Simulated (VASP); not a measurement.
# Band structure of PbO, by element

PbO in the tetragonal space group P4/nmm, with a = 3.990 Å and c = 5.010 Å. An LDA calculation with spin–orbit coupling by VASP (8 × 8 × 6 k-points). The size of the dots shows how much of each state lies on each element, as shares of the weight projected on atoms.

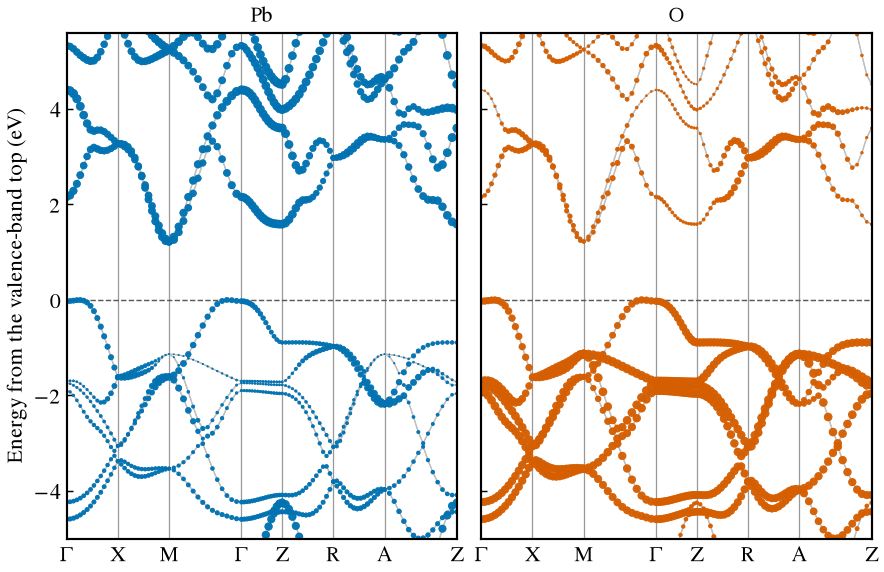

At the valence-band top, between Γ and M (about 20 % of the way from Γ), 61 % of the weight lies on O and 39 % on Pb. At the conduction-band bottom, at M, 80 % of the weight lies on Pb and 20 % on O. On the lines shown, the highest filled state is between Γ and M (about 20 % of the way from Γ), the lowest empty one at M. The gap between them is 1.22 eV and indirect; the smallest vertical gap is 2.05 eV, between Γ and Z (about 40 % of the way from Γ). Another maximum, between Γ and X (about 27 % of the way from Γ), lies only 2 meV lower. Gaps from LDA tend to fall short of measured ones, often by a third or more.

Run time: 7.4 min on 4 MPI ranks of AMD EPYC 7R43 (Zen 3), shared host (VASP, SCF and bands, LDA, spin-orbit, PbO, 4 atoms, k-mesh 8×8×6, cutoff 520 eV).
